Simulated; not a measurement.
Input of the run:

```
crystal:
  lattice:
    - [4.014651516, 0.0, 0.0]
    - [-2.007325758, 3.4767902002, 0.0]
    - [0.0, 0.0, 9.1339328124]
  atoms:
    - { symbol: Be, position: [0.0, 0.0, 0.0] }
    - { symbol: Cd, position: [0.3333333333, 0.6666666667, 0.1294692593] }
    - { symbol: Cd, position: [0.6666666667, 0.3333333333, 0.8705307407] }
    - { symbol: Se, position: [0.0, 0.0, 0.5] }
    - { symbol: Se, position: [0.6666666667, 0.3333333333, 0.3136119039] }
    - { symbol: Se, position: [0.3333333333, 0.6666666667, 0.6863880961] }
basis:
  ecutwfc: 420
kpoints:
  mp_grid: { grid: [12, 12, 4] }
  band_path:
    path:
      - [[0.0, 0.0, 0.0], [0.5, 0.0, 0.0], [0.33333333, 0.33333333, 0.0], [0.0, 0.0, 0.0], [0.0, 0.0, 0.5], [0.5, 0.0, 0.5], [0.33333333, 0.33333333, 0.5], [0.0, 0.0, 0.5]]
      - [[0.5, 0.0, 0.5], [0.5, 0.0, 0.0]]
      - [[0.33333333, 0.33333333, 0.5], [0.33333333, 0.33333333, 0.0]]
    npoints: 14
hamiltonian:
  xc: pbe
scf:
  occupations: { method: gaussian, width: 0.1 }
  n_extra_bands: 15
output:
  forces: true
  stress: true
  eigenvalues: true
  populations: true
  dos: { projected: true, de: 0.02, nscf_kmesh: { grid: [15, 15, 5] } }
  bader: true
  write_density: true
  write_potential: true
  elf: true
  volumetric_format: npy
```

Launched with:
```bash
dft run input.yaml --threads 1 --pin off --max-ram 2560MiB --backend cpu --events-out ev --progress --plain --runs-dir out
```

What does the calculation give for the electronic structure? The path is Γ–M–K–Γ–A–L–H–A|L–M|H–K.

A metal: bands cross the Fermi level along this path. At Γ the nearest levels lie 1.56 eV below and 0.07 eV above the Fermi level. The density of states at the Fermi level is about 3.7 per eV and cell (mean within 0.25 eV), or 0.61 per atom. By projected weight, the states within 0.3 eV of the Fermi level are Se 4p (85 %); the projections cover about 80 % of the total there.

The structure is an invented one, so it need not be a known or stable phase.

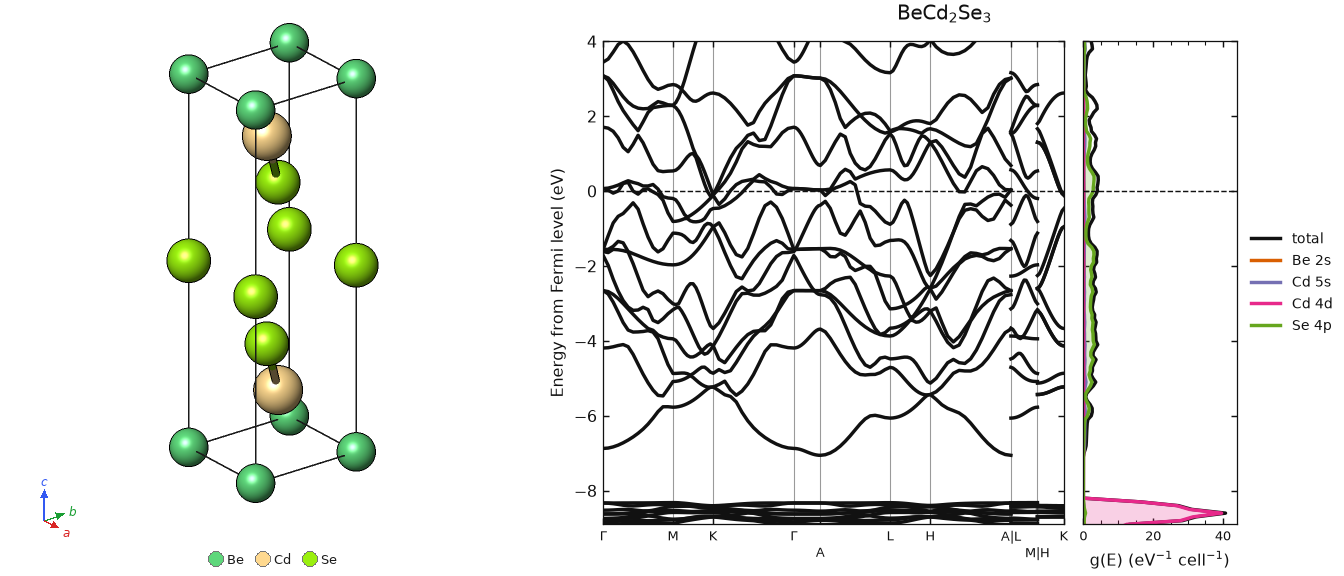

Band structure and density of states, beside the structure. Energies are counted from the Fermi level. The partial curves are projected on Löwdin-orthogonalised atomic shells; they sum to less than the total at higher energies, where shells without a projector contribute.

The PBE single point behind this (6 atoms in its input) took 69 s (wall time) on one thread of Intel Xeon 6975P-C (Granite Rapids), with a peak memory of 0.85 GiB. The host was shared with other jobs. The program was a development build.
